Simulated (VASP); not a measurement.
# Zr2Ir: the relaxed cell at several levels

How much does the cell of Zr2Ir depend on the functional? The levels: LDA, PBEsol, r2SCAN, r2SCAN + rVV10, optB88-vdW, AM05 and SCAN. The start is a computed cell from the Materials Project.

Main program and level: VASP 6.6.1; LDA; plane waves and PAW (Zr_sv, Ir), in the first sound run; inputs show where later runs differ.

### 1. Starting point

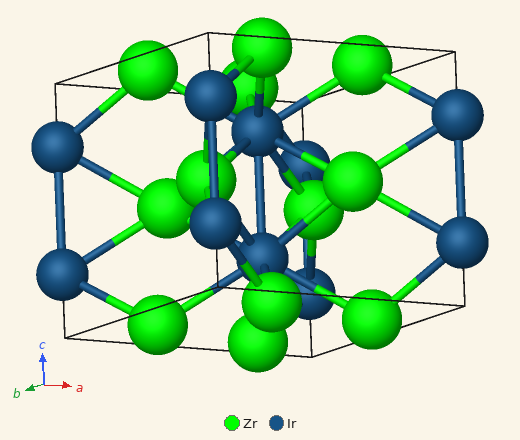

Start, viewed from a free direction; zirconium green, iridium blue. This picture shows the conventional cell, with its axes. Some periodic images of atoms are drawn too.

Structure file:

```xyz
6
Lattice="-3.2509 3.2509 2.8968 3.2509 -3.2509 2.8968 3.2509 3.2509 -2.8968" Properties=species:S:1:pos:R:3 pbc="T T T"
Zr    1.1311    4.3820    0.0000
Zr    2.1197   -1.1311    2.8968
Zr    1.1311    2.1197    2.8968
Zr    2.1197    1.1311    0.0000
Ir    0.0000    0.0000    4.3453
Ir    0.0000    0.0000    1.4484
```

### 2. Relaxation with LDA

The start need not lie at this functional's minimum. ISIF = 3 frees volume, shape and positions, and EDIFFG sets the threshold on forces and stress at which the search stops. LDA, the lowest rung, knows the local density alone.

INCAR reads:

```
SYSTEM = Zr2Ir
PREC = Accurate
ENCUT = 520
EDIFF = 1E-06
NELM = 100
ISMEAR = -1
SIGMA = 0.05
LREAL = .FALSE.
ALGO = Normal
GGA = CA
NBANDS = 40
LASPH = .TRUE.
LORBIT = 11
LWAVE = .FALSE.
LCHARG = .FALSE.
KPAR = 4
IBRION = 2
NSW = 60
ISIF = 3
EDIFFG = -0.01
```

POSCAR reads:

```
Zr2Ir
1.0
   -3.2508875500      3.2508875500      2.8968374800
    3.2508875500     -3.2508875500      2.8968374800
    3.2508875500      3.2508875500     -2.8968374800
Zr Ir
4 2
Direct
    0.6739740600      0.1739740600      0.8479481200
    0.3260259400      0.8260259400      0.1520518800
    0.8260259400      0.6739740600      0.5000000000
    0.1739740600      0.3260259400      0.5000000000
    0.7500000000      0.7500000000      0.0000000000
    0.2500000000      0.2500000000      0.0000000000
```

KPOINTS reads:

```
Automatic mesh
0
Gamma
6 6 6
0 0 0
```

Potentials, in the order of the species: Zr_sv and Ir (PBE family, release 64).

Launch:

```
$ mpirun -np 4 vasp_std
```

Output:

```text
[banner, memory and clock lines left out]
running    4 mpi-ranks, on    1 nodes
 distrk:  each k-point on    1 cores,    4 groups
 distr:  one band on    1 cores,    1 groups

 POSCAR found type information on POSCAR ZrIr
 POSCAR found :  2 types and       6 ions
|                                                                             |
|               ----> ADVICE to this user running VASP <----                  |
|                                                                             |
|     You enforced a specific xc type in the INCAR file but a different       |
|     [... a line on the potential file left out ...]
|     I HOPE YOU KNOW WHAT YOU ARE DOING!                                     |
|                                                                             |

 LDA part: xc-table for (Slater(with rela. corr.)+CA(PZ))
 , standard interpolation
 POSCAR, INCAR and KPOINTS ok, starting setup
 FFT: planning ... GRIDC
 FFT: planning ... GRID_SOFT
 FFT: planning ... GRID
 WAVECAR not read
 entering main loop
       N       E                     dE             d eps       ncg     rms          rms(c)
DAV:   1     0.767355437020E+03    0.76736E+03   -0.33018E+04  2400   0.165E+03
DAV:   2     0.111220281180E+02   -0.75623E+03   -0.73263E+03  2528   0.507E+02
DAV:   3    -0.581263951473E+02   -0.69248E+02   -0.66601E+02  3872   0.127E+02
DAV:   4    -0.650177019424E+02   -0.68913E+01   -0.67836E+01  3688   0.353E+01
DAV:   5    -0.654650888413E+02   -0.44739E+00   -0.44681E+00  3848   0.844E+00    0.292E+01
DAV:   6    -0.625960434524E+02    0.28690E+01   -0.41531E+00  2736   0.124E+01    0.112E+01
DAV:   7    -0.620146185217E+02    0.58142E+00   -0.26773E+00  3752   0.930E+00    0.225E+00
DAV:   8    -0.620162906856E+02   -0.16722E-02   -0.16819E-01  3448   0.190E+00    0.140E+00
DAV:   9    -0.620178764636E+02   -0.15858E-02   -0.98169E-02  3552   0.215E+00    0.531E-01
DAV:  10    -0.620122614286E+02    0.56150E-02   -0.21654E-02  3352   0.925E-01    0.794E-02
DAV:  11    -0.620122516844E+02    0.97441E-05   -0.11434E-03  3736   0.156E-01    0.368E-02
DAV:  12    -0.620122531242E+02   -0.14397E-05   -0.12870E-04  3608   0.533E-02    0.168E-02
DAV:  13    -0.620122516770E+02    0.14472E-05   -0.15428E-05  3264   0.242E-02    0.438E-03
DAV:  14    -0.620122513810E+02    0.29595E-06   -0.83773E-07  1864   0.628E-03
   1 F= -.62012251E+02 E0= -.61984832E+02  d E =-.620123E+02
 curvature:   0.00 expect dE= 0.000E+00 dE for cont linesearch  0.000E+00
 trial: gam= 0.00000 g(F)=  0.191E-04 g(S)=  0.730E+00 ort = 0.000E+00 (trialstep = 0.100E+01)
 search vector abs. value=  0.730E+00
 bond charge predicted
       N       E                     dE             d eps       ncg     rms          rms(c)
DAV:   1    -0.707141761379E+02   -0.87019E+01   -0.31244E+02  2440   0.136E+02    0.443E+01
DAV:   2    -0.634919542108E+02    0.72222E+01   -0.34323E+01  3064   0.450E+01    0.100E+01
DAV:   3    -0.617275876998E+02    0.17644E+01   -0.10323E+01  3592   0.205E+01    0.636E+00
DAV:   4    -0.613996542453E+02    0.32793E+00   -0.30459E+00  3576   0.101E+01    0.536E+00
DAV:   5    -0.615059291902E+02   -0.10627E+00   -0.32408E-01  3920   0.231E+00    0.290E+00
DAV:   6    -0.615887848172E+02   -0.82856E-01   -0.38431E-01  3648   0.222E+00    0.533E-01
DAV:   7    -0.615888316578E+02   -0.46841E-04   -0.25055E-02  3576   0.767E-01    0.296E-01
DAV:   8    -0.615888030139E+02    0.28644E-04   -0.20182E-03  3280   0.304E-01    0.977E-02
DAV:   9    -0.615887516760E+02    0.51338E-04   -0.24397E-04  3560   0.675E-02    0.111E-02
DAV:  10    -0.615887544080E+02   -0.27320E-05   -0.28215E-05  3320   0.299E-02    0.116E-02
DAV:  11    -0.615887534903E+02    0.91773E-06   -0.22733E-06  2216   0.109E-02
   2 F= -.61588753E+02 E0= -.61562538E+02  d E =0.423498E+00
[... from here on, the cycles between the ionic steps are left out ...]
   3 F= -.62139027E+02 E0= -.62112400E+02  d E =-.126776E+00
   4 F= -.62139151E+02 E0= -.62112540E+02  d E =-.126899E+00
   5 F= -.62139118E+02 E0= -.62112520E+02  d E =-.126867E+00
   6 F= -.62153717E+02 E0= -.62125552E+02  d E =-.145987E-01
   7 F= -.62176412E+02 E0= -.62145661E+02  d E =-.372940E-01
   8 F= -.62177160E+02 E0= -.62146429E+02  d E =-.380412E-01
   9 F= -.62178334E+02 E0= -.62147692E+02  d E =-.117406E-02
  10 F= -.62179958E+02 E0= -.62149271E+02  d E =-.279847E-02
  11 F= -.62177681E+02 E0= -.62147597E+02  d E =0.227751E-02
 trial-energy change:    0.002278  1 .order    0.002231   -0.002790    0.007252
 step:   0.3762(harm=  0.3838)  dis= 0.00052  next Energy=   -62.180337 (dE=-0.379E-03)
 bond charge predicted
       N       E                     dE             d eps       ncg     rms          rms(c)
DAV:   1    -0.622001118471E+02   -0.22431E-01   -0.86987E-01  2432   0.709E+00    0.148E+00
DAV:   2    -0.621863549689E+02    0.13757E-01   -0.94355E-02  3528   0.230E+00    0.560E-01
DAV:   3    -0.621815947734E+02    0.47602E-02   -0.29215E-02  3624   0.107E+00    0.300E-01
DAV:   4    -0.621799279196E+02    0.16669E-02   -0.11530E-02  3688   0.625E-01    0.208E-01
DAV:   5    -0.621801636522E+02   -0.23573E-03   -0.73141E-04  3384   0.129E-01    0.102E-01
DAV:   6    -0.621803201981E+02   -0.15655E-03   -0.70563E-04  3696   0.102E-01    0.192E-02
DAV:   7    -0.621803271188E+02   -0.69207E-05   -0.48444E-05  3440   0.334E-02    0.117E-02
DAV:   8    -0.621803286322E+02   -0.15135E-05   -0.62475E-06  2712   0.145E-02    0.391E-03
DAV:   9    -0.621803286114E+02    0.20897E-07   -0.79910E-07  1536   0.665E-03
  12 F= -.62180329E+02 E0= -.62149808E+02  d E =-.370585E-03
 curvature:  -0.26 expect dE=-0.204E-05 dE for cont linesearch -0.287E-08
 trial: gam=-0.00513 g(F)=  0.439E-05 g(S)=  0.351E-05 ort = 0.550E-05 (trialstep = 0.118E+01)
 search vector abs. value=  0.792E-05
 reached required accuracy - stopping structural energy minimisation
```

Run time: 8.3 min. Hardware: 4 MPI ranks of Intel Xeon Platinum 8488C (Sapphire Rapids), shared host; peak memory 1.2 GiB.

Lines that name or quote the potential files are left out of all logs, and their timing lines are given in words.

From OUTCAR (step 2):

```text
ion  position               nearest neighbor table
   1  0.674  0.174  0.848-   6 2.81   5 2.81   5 2.81   6 2.81   2 3.20   2 3.22   2 3.22   3 3.40
                             4 3.40   3 3.40   4 3.40   3 3.68   4 3.68   4 3.68   3 3.68
   2  0.326  0.826  0.152-   5 2.81   6 2.81   6 2.81   5 2.81   1 3.20   1 3.22   1 3.22   4 3.40
                             4 3.40   3 3.40   3 3.40   3 3.68   4 3.68   3 3.68   4 3.68
   3  0.826  0.674  0.500-   6 2.81   5 2.81   5 2.81   6 2.81   4 3.20   4 3.22   4 3.22   1 3.40
                             2 3.40   1 3.40   2 3.40   1 3.68   2 3.68   1 3.68   2 3.68
   4  0.174  0.326  0.500-   5 2.81   6 2.81   6 2.81   5 2.81   3 3.20   3 3.22   3 3.22   2 3.40
                             1 3.40   2 3.40   1 3.40   1 3.68   2 3.68   2 3.68   1 3.68
   5  0.750  0.750  0.000-   2 2.81   4 2.81   1 2.81   2 2.81   3 2.81   3 2.81   1 2.81   4 2.81
                             6 2.90   6 2.90
   6  0.250  0.250  0.000-   3 2.81   2 2.81   1 2.81   2 2.81   4 2.81   4 2.81   3 2.81   1 2.81
                             5 2.90   5 2.90

  LATTYP: Found a body centered tetragonal cell.
 ALAT       =     6.5017751000
 C/A-ratio  =     0.8910912591

 Subroutine GETGRP returns: Found 16 space group operations
 (whereof  8 operations were pure point group operations)

The static configuration has the point symmetry C_4h.
 The point group associated with its full space group is D_4h.

 Found     30 irreducible k-points:

   k-points           NKPTS =     30   k-points in BZ     NKDIM =     30   number of bands    NBANDS=     40

   dimension x,y,z NGX =    40 NGY =   40 NGZ =   40
   dimension x,y,z NGXF=    80 NGYF=   80 NGZF=   80

   ENCUT  =  520.0 eV  38.22 Ry    6.18 a.u.  10.10 10.10 10.10*2*pi/ulx,y,z

   NELECT =      66.0000    total number of electrons

 k-points in reciprocal lattice and weights: Automatic mesh
   0.00000000  0.00000000  0.00000000       0.005
   0.16666667  0.00000000 -0.00000000       0.037
   0.33333333  0.00000000 -0.00000000       0.037
   0.50000000  0.00000000 -0.00000000       0.019
   0.16666667  0.16666667 -0.00000000       0.037
   0.33333333  0.16666667 -0.00000000       0.074
   0.50000000  0.16666667 -0.00000000       0.074
  -0.33333333  0.16666667  0.00000000       0.074
  -0.16666667  0.16666667  0.00000000       0.019
[...]
-0.33333333 -0.33333333  0.33333333       0.009
   0.50000000  0.50000000  0.50000000       0.005

 average (electrostatic) potential at core
       1 -73.5248       2 -73.5248       3 -73.5248       4 -73.5248       5 -48.5956
       6 -48.5956

 E-fermi :   9.3685

 k-point     1 :       0.0000    0.0000    0.0000
  band No.  band energies     occupation
    ...
     27       7.4587      2.00000
     28       8.1348      2.00000
     29       8.6352      2.00000
     30       8.6352      2.00000
     31       9.0085      1.99851
     32       9.8159      0.00026
     33       9.8159      0.00026
     34       9.8332      0.00018
     35       9.8420      0.00015
     36       9.8420      0.00015
    ...

 k-point     2 :       0.1667    0.0000   -0.0000
  band No.  band energies     occupation
    ...
     30       8.7644      1.99999
     31       8.9045      1.99981
     32       8.9550      1.99949
     33       9.1360      1.98106
     34       9.2066      1.92453
     35      10.1505      0.00000
     36      10.2269      0.00000
     37      10.3829      0.00000
     38      10.8583      0.00000
     39      11.1922      0.00000
    ...

 k-point     3 :       0.3333    0.0000   -0.0000
  band No.  band energies     occupation
    ...
     29       7.5435      2.00000
     30       8.3314      2.00000
     31       8.6542      2.00000
     32       9.0652      1.99537
     33       9.1802      1.95480
     34       9.4546      0.30356
     35       9.9560      0.00002
     36      10.4453      0.00000
     37      10.5935      0.00000
     38      10.6910      0.00000
    ...

  Total       -0.0061064     -0.0061064      0.0190337      0.0000000     -0.0000000      0.0000000
  in kB       -0.0846644     -0.0846644      0.2638986      0.0000000     -0.0000000      0.0000000
  external PRESSURE =       0.0315233 kB  Pullay stress =       0.0000000 kB

  energy-cutoff  :      520.00
  volume of cell :      115.56
      direct lattice vectors                 reciprocal lattice vectors
    -3.211536224  3.211536224  2.800994113     0.000000000  0.155688731  0.178508051
     3.211536224 -3.211536224  2.800994113     0.155688731  0.000000000  0.178508051
     3.211536224  3.211536224 -2.800994113     0.155688731  0.155688731  0.000000000

 POSITION                                       TOTAL-FORCE (eV/Angst)
 -----------------------------------------------------------------------------------
      1.07161      4.28315      0.00000         0.003372      0.003372     -0.000000
      2.13993     -1.07161      2.80099        -0.003372     -0.003372      0.000000
      1.07161      2.13993      2.80099         0.003372     -0.003372      0.000000
      2.13993      1.07161      0.00000        -0.003372      0.003372     -0.000000
      0.00000      0.00000      4.20149         0.000000      0.000000     -0.000000
      0.00000      0.00000      1.40050         0.000000      0.000000     -0.000000
 -----------------------------------------------------------------------------------
    total drift:                                0.000000      0.000000     -0.000000

  FREE ENERGIE OF THE ION-ELECTRON SYSTEM (eV)
  ---------------------------------------------------
  free  energy   TOTEN  =       -62.1803286114 eV

  energy  without entropy=      -62.1192864565  energy(sigma->0) =      -62.14980753

 reached required accuracy - stopping structural energy minimisation

 total charge
# of ion       s       p       d       tot
------------------------------------------
    1        2.227   5.977   1.671   9.875
    2        2.227   5.977   1.671   9.875
    3        2.227   5.977   1.671   9.875
    4        2.227   5.977   1.671   9.875
    5        0.820   0.608   7.151   8.579
    6        0.820   0.608   7.151   8.579
--------------------------------------------------
tot         10.549  25.125  20.984  56.659

[... 3 further parts left out ...]
```

CONTCAR:

```
Zr2Ir
   1.00000000000000
    -3.2115362236397664    3.2115362236397664    2.8009941133552991
     3.2115362236397664   -3.2115362236397664    2.8009941133552991
     3.2115362236397664    3.2115362236397664   -2.8009941133552991
  Zr              Ir
     4     2
Direct
     0.6668374236410209    0.1668374236410210    0.8336748472820420
     0.3331625763589790    0.8331625763589791    0.1663251527179581
     0.8331625763589791    0.6668374236410209    0.5000000000000000
     0.1668374236410210    0.3331625763589790    0.5000000000000000
     0.7500000000000000    0.7500000000000000    0.0000000000000000
     0.2500000000000000    0.2500000000000000    0.0000000000000000
```

The k-mesh is coarse for a metal. The PAW data sets were made with PBE, though LDA sets exist; this is a small mismatch. The run keeps the 16 symmetry operations of its start, so it cannot find a distortion of lower symmetry.

Step by step:

| step | energy less that of the first step (eV) | largest force (eV/Å) | pressure (GPa) | volume (Å³) |
| --- | --- | --- | --- | --- |
| 1 | 0.0000 | 0.0100 | -7.18 | 122.46 |
| 2 | 0.4235 | 0.9716 | 18.91 | 106.96 |
| 3 | -0.1268 | 0.2759 | -0.20 | 117.20 |
| 4 | -0.1269 | 0.2840 | 0.00 | 117.06 |
| 5 | -0.1269 | 0.2899 | 0.16 | 116.95 |
| 6 | -0.1415 | 0.2429 | 0.16 | 116.66 |
| 7 | -0.1642 | 0.1094 | 0.15 | 115.80 |
| 8 | -0.1649 | 0.0749 | 0.18 | 115.59 |
| 9 | -0.1661 | 0.0706 | -0.77 | 115.98 |
| 10 | -0.1677 | 0.0068 | -0.38 | 115.82 |
| 11 | -0.1654 | 0.0013 | 1.00 | 114.87 |
| 12 | -0.1681 | 0.0048 | 0.00 | 115.56 |

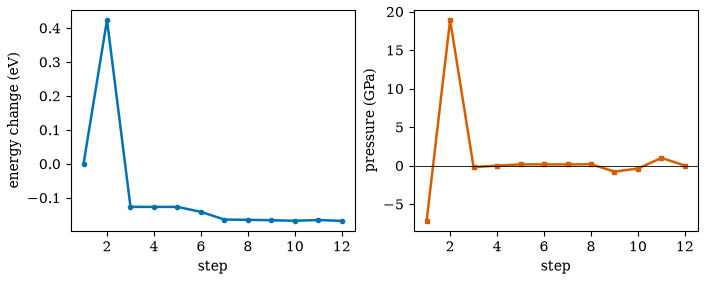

Energy and pressure along the relaxation.

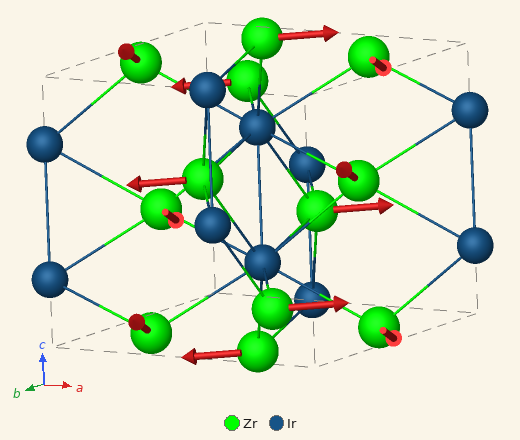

Displacements in the relaxation, exaggerated, measured against the changing cell; the longest in the cell stands for 0.06 Å. Some periodic images of atoms are drawn too.

| conventional cell, symmetrised | before | after | change |
| --- | --- | --- | --- |
| a (Å) | 6.502 | 6.423 | -1.2 % |
| b (Å) | 6.502 | 6.423 | -1.2 % |
| c (Å) | 5.794 | 5.602 | -3.3 % |
| volume (Å³/atom) | 20.41 | 19.26 | -5.6 % |

The atoms that moved most (Å, as changes of fractional coordinates times the final cell):

| atom | dx | dy | dz | length |
| --- | --- | --- | --- | --- |
| Zr3 | -0.046 | 0.046 | 0.000 | 0.065 |
| Zr4 | 0.046 | -0.046 | 0.000 | 0.065 |
| Zr1 | -0.046 | -0.046 | 0.000 | 0.065 |
| Zr2 | 0.046 | 0.046 | 0.000 | 0.065 |

Final coordinates:

```xyz
6
Lattice="-3.2115 3.2115 2.8010 3.2115 -3.2115 2.8010 3.2115 3.2115 -2.8010" Properties=species:S:1:pos:R:3 pbc="T T T"
Zr    1.0716    4.2831    0.0000
Zr    2.1399   -1.0716    2.8010
Zr    1.0716    2.1399    2.8010
Zr    2.1399    1.0716    0.0000
Ir    0.0000    0.0000    4.2015
Ir    0.0000    0.0000    1.4005
```

Numbers from this step:

| Quantity | Value |
| --- | --- |
| electrons | 66 |
| bands | 40 |
| irreducible k-points | 30 |
| symmetry operations | 16 |
| free energy (TOTEN) | -62.1803 eV |
| energy at zero smearing | -62.1498 eV |
| Fermi energy | 9.368 eV |
| pressure | 0.003152 GPa |
| metallic | yes |
| SCF cycles over all ionic steps | 106 |

It ends with a largest force of 0.005 eV/Å and a pressure of 0.00 GPa. The conventional cell has a = 6.423 and c = 5.602 Å.

(Part 1 of 3 ends here.)

[Lines on the potential files, build, host, timing and source positions are cut from VASP's logs without a mark.]

[Logs are printed without paths, hosts, clocks, repeated set-up lines and the standing remarks that a program may print on its own settings, such as how far it seeks lower states.]

[Hosts, paths, dates, database ids (printed as entryN), source tags and the programs' standing remarks are cut or masked in the printed files.]

[A measured line is paired with the nearest computed mode of its activity, which favours agreement.]

[In band tables of VASP the shares of atoms and orbitals are scaled to a sum of 1 inside the atoms' spheres.]
